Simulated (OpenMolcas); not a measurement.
V⁴⁺: multiconfigurational calculation

V⁴⁺, among 6 point charges of −1 e at 1.76 Å, octahedron (Oh), whose field is part of the energies. Computed at this level: state-averaged SS-CASPT2, IPEA shift 0.25, imaginary shift 0.1 hartree, closed shells 3s 3p correlated, active space 1 electron in the shell 3d, basis ANO-RCC-VTZP, DKH2 scalar Hamiltonian, spin-orbit coupling by RASSI with atomic mean-field integrals (OpenMolcas).

**The input**
```
&GATEWAY
Coord
1

V 0.0 0.0 0.0
Basis=ANO-RCC-VTZP
Group=XYZ
NoMove
AngMom=0.0 0.0 0.0
AMFI
XField
3 Angstrom 0
1.760000 0.000000 0.000000 -1.000000
0.000000 1.760000 0.000000 -1.000000
0.000000 0.000000 1.760000 -1.000000
&SEWARD
&RASSCF
FileOrb=start.orb
Symmetry=1
Spin=2
nActEl=1 0 0
Inactive=3 6
Ras2=5 0
CIRoot=5 5 1
SDav=5
CIMx=300
Iter=120 100
PrWF=0.3
OrbListing=Nothing
MaxOrb=0
>>> COPY $Project.JobIph JOB001
&RASSI
NrOfJobIphs=1 5
1 2 3 4 5
IphNames
JOB001
EJob
SpinOrbit
DIPRint=1.0
SOCoupling=1000.0
Subsets=2
Property=9
'ANGMOM' 1 'ANGMOM' 2 'ANGMOM' 3 'MLTPL  1' 1 'MLTPL  1' 2 'MLTPL  1' 3
'AMFI' 1 'AMFI' 2 'AMFI' 3
SOProperty=3
'ANGMOM' 1 'ANGMOM' 2 'ANGMOM' 3
>>> COPY JOB001 $Project.JobIph
&CASPT2
Multistate=5 1 2 3 4 5
NoMult
Frozen=2 3
IPEA=0.25
Imaginary=0.1
MaxIter=60
WThr=0.0 0.3 0.05
PrWF=0.5
NoMix
```

The file start.orb holds starting orbitals from an earlier step. A driver script formed the levels outside the program, from RASSI's spin-orbit matrix and the CASPT2 energies (for multi-state variants, the effective Hamiltonian), averaged over the components of each term or state. The log and the time are those of the CASPT2 step.

Hardware: 1 thread of Arm Neoverse V1, 24 GiB of memory available, shared host.

Run as:
```bash
OMP_NUM_THREADS=1 MOLCAS_MEM=1689 MOLCAS_PROJECT=a pymolcas a.inp > a.log  # once for each step of the input, in one work folder
```

**Log (extracts)**
```
--- CASPT2 ---
Orbital specifications:
      -----------------------

      Symmetry species                           1   2
                                                ag  au
      Frozen orbitals                            2   3
      Inactive orbitals                          1   3
      Active orbitals                            5   0
      Secondary orbitals                        22  23
      Deleted orbitals                           0   0
      Number of basis functions                 30  29
Type of calculation                        SS-CASPT2
      Fock operator                              state-specific
      IPEA shift                                 0.25
      Real shift                                 0.00
      Imaginary shift                            0.10
      The input orbitals will be transformed to quasi-canonical
Reference energy:        -951.9199547606
      E2 (Non-variational):      -0.2660602193
      Shift correction:          -0.0000706881
      E2 (Variational):          -0.2661309074
      Total energy:            -952.1860856680
      Residual norm:              0.0000000398
      Reference weight:           0.96118
      Contributions to the CASPT2 correlation energy
      Active & Virtual Only:          0.0000000000
      One Inactive Excited:          -0.0564329528
      Two Inactive Excited:          -0.2096272664
Reference energy:        -951.9199547606
      E2 (Non-variational):      -0.2665514265
      Shift correction:          -0.0000711819
      E2 (Variational):          -0.2666226085
      Total energy:            -952.1865773691
      Residual norm:              0.0000000410
      Reference weight:           0.96103
      Contributions to the CASPT2 correlation energy
      Active & Virtual Only:          0.0000000000
      One Inactive Excited:          -0.0569287502
      Two Inactive Excited:          -0.2096226764
::    CASPT2 Root  1     Total energy:   -952.18608567
::    CASPT2 Root  2     Total energy:   -952.18657737
::    CASPT2 Root  3     Total energy:   -952.18653819
::    CASPT2 Root  4     Total energy:   -952.16871778
::    CASPT2 Root  5     Total energy:   -952.16862938
```

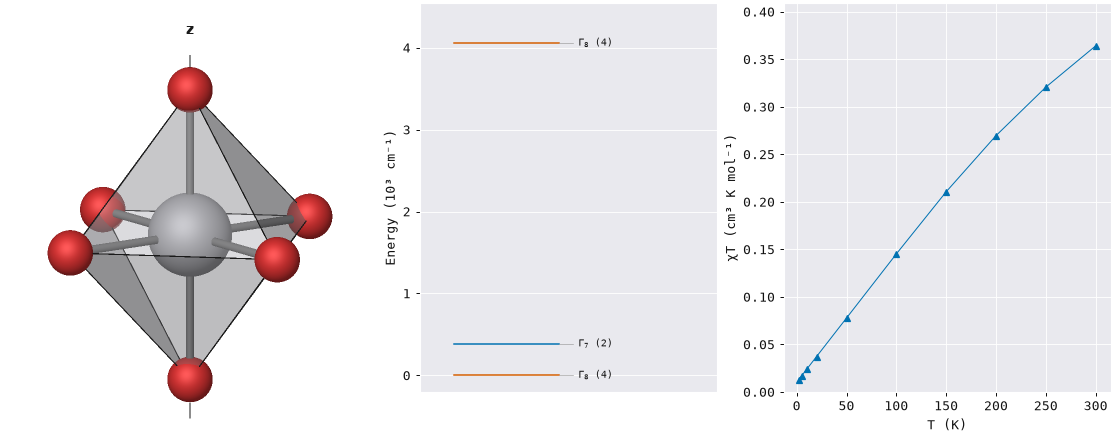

**Figure 1.** V⁴⁺ (3d) among 6 point charges of −1 e at 1.76 Å, arranged as: octahedron (Oh), with its levels and susceptibility. Labels give the representation in O, Td, D4 or D3 as the site allows (double group for half-integer spin) where it could be assigned and, in brackets, the degeneracy; spin-free states, where drawn, share the zero of the spin-orbit levels. Powder susceptibility by Van Vleck's formula. The ground level is Γ₈, 4-fold degenerate, 100 % from states of spin multiplicity 2. The next level lies at 383 cm⁻¹ (Γ₇). χT is 0.0131 cm³ K mol⁻¹ at 2 K and 0.364 at 300 K, an effective moment of 1.71 μB.

**Summary**

- outcome: converged
- energy of the lowest spin-free term: −952.18640 hartree
- energy of the lowest spin-orbit level: −952.18705 hartree
- CASPT2 correlation energy: −0.2664 hartree
- largest spread among components of a term: 107.9 cm⁻¹
- lowest reference weight: 0.961
- wall time: 0.92 s

**Notes**

The components of ²T2, which symmetry makes degenerate, are split by 108 cm⁻¹ in CASPT2. This is an artefact; the levels of such states rest on averages and are uncertain by about as much. Limits: point charges lack covalency, field too small at true ligand charges.
